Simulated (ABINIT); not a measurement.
MgO (Fm-3m), treated twice.

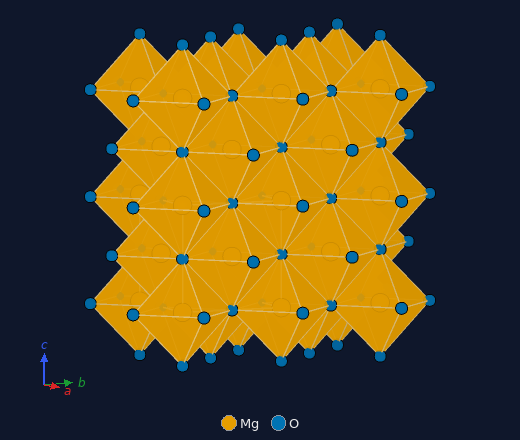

The structure (magnesium orange, oxygen blue). 1×2×2 conventional cells are drawn. Some periodic images of atoms are drawn too.

```
Mg O
1.0
     0.00000    2.09700    2.09700
     2.09700    0.00000    2.09700
     2.09700    2.09700    0.00000
Mg O
1 1
Direct
  0.00000 0.00000 0.00000
  0.50000 0.50000 0.50000
```

The cell and positions are those that the Materials Project relaxed with its own functionals (PBE, PBE+U or r2SCAN), kept fixed.

The first (ABINIT, G0W0 on PBE, norm-conserving files, 6×6×6 mesh, 144 bands, screening to 359.2 eV, Godby-Needs plasmon pole) moved the gap on the mesh from 4.89 eV to 7.26 eV.

Q: What gap does the second give (ABINIT, evGW0 on PBE, norm-conserving files, 6×6×6 mesh, 144 bands, screening to 359.2 eV, Godby-Needs plasmon pole, carried to self-consistency)?

7.64 eV, that is +0.38 eV from the first. Updating the levels in G widens the gap a little.

Measured cost of this study's runs, whether or not they are used above (ABINIT, PBE, MgO, 2 atoms, cutoff 38 Ha), all on 8 MPI ranks of AMD EPYC 7B13 (Zen 3), shared host:

| run | k-mesh | bands | screening cutoff | frequencies | runs | wall time |
| --- | --- | --- | --- | --- | --- | --- |
| SCF | 8×8×8 | – | – | – | 1 | 3.3 s |
| states at fixed density | 6×6×6 | 152 | – | – | 1 | 4.8 s |
| screening | 6×6×6 | 144 | 13.2 Ha | plasmon pole | 1 | 45 s |
| G0W0 self-energy | 6×6×6 | 144 | 13.2 Ha | plasmon pole | 1 | 26 s |
| evGW0 self-energy, one cycle | 6×6×6 | 144 | 13.2 Ha | plasmon pole | 3 | 21 min each |

Each time is that of one step. Some steps read the files of earlier runs, which need not all be listed here.

[Paths, hosts, dates, memory and timing lines, banners, echoed tables and standing remarks are left out of the program output.]

[Logs are printed without paths, hosts, clocks, repeated set-up lines and the standing remarks that a program may print on its own settings, such as how far it seeks lower states.]

[Runs of the session that timed out or met a known fault of the program may be left out.]

[Hosts, paths, dates, database ids (printed as entryN), source tags and the programs' standing remarks are cut or masked in the printed files.]

[G0W0 gaps are taken among the corrected bands and points alone; a level outside them can change the order at an edge.]

[Where the unnamed code stands beside ABINIT at settings called matched, ABINIT's density can come from a denser mesh and the files from another edition; pairs whose starting gaps differed by over 0.03 eV were left out, so agreement reads better than it is.]
